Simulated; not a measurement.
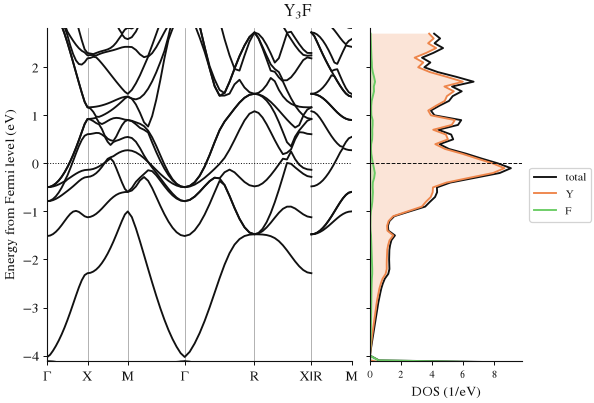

Band structure and density of states. Energies are counted from the Fermi level. The partial curves are projected on Löwdin-orthogonalised atomic shells.

The input:

```
crystal:
  lattice:
    - [4.817513011, 0.0, 0.0]
    - [0.0, 4.817513011, 0.0]
    - [0.0, 0.0, 4.817513011]
  atoms:
    - { symbol: "Y", position: [0.0, 0.5, 0.5] }
    - { symbol: "Y", position: [0.5, 0.0, 0.5] }
    - { symbol: "Y", position: [0.5, 0.5, 0.0] }
    - { symbol: F, position: [0.0, 0.0, 0.0] }
basis:
  ecutwfc: 420
kpoints:
  mp_grid: { grid: [10, 10, 10] }
  band_path:
    path:
      - [[0.0, 0.0, 0.0], [0.0, 0.5, 0.0], [0.5, 0.5, 0.0], [0.0, 0.0, 0.0], [0.5, 0.5, 0.5], [0.0, 0.5, 0.0]]
      - [[0.5, 0.5, 0.5], [0.5, 0.5, 0.0]]
    npoints: 14
hamiltonian:
  xc: pbe
scf:
  occupations: { method: gaussian, width: 0.1 }
  n_extra_bands: 10
output:
  forces: true
  stress: true
  eigenvalues: true
  populations: true
  dos: { projected: true, de: 0.02, nscf_kmesh: { grid: [15, 15, 15] } }
  bader: true
  write_density: true
  write_potential: true
  elf: true
  volumetric_format: npy
```

Command:
```bash
dft run input.yaml --threads 1 --pin off --max-ram 2048MiB --backend cpu --events-out ev --progress --plain --runs-dir out
```

**Is there a gap at the Fermi level?**

A metal: 5 bands cross the Fermi level along this path.

**What carries the states at the Fermi level?**

By projected weight, the states within 0.3 eV of the Fermi level are Y almost alone.

**Where is the tallest peak in the window, and which states make it?**

The tallest peak in the window is at −0.1 eV; by projected weight it is Y almost alone.

The structure is an invented one, so it need not be a known or stable phase. The run has no spin polarisation, and a density of states this high at the Fermi level may favour a magnetic state.

Cost: the PBE single point behind this (4 atoms in its input) needed 39 s of wall time on one thread of Intel Xeon Platinum 8375C (Ice Lake), with a peak memory of 0.57 GiB. The host was shared with other jobs. The program was a development build.
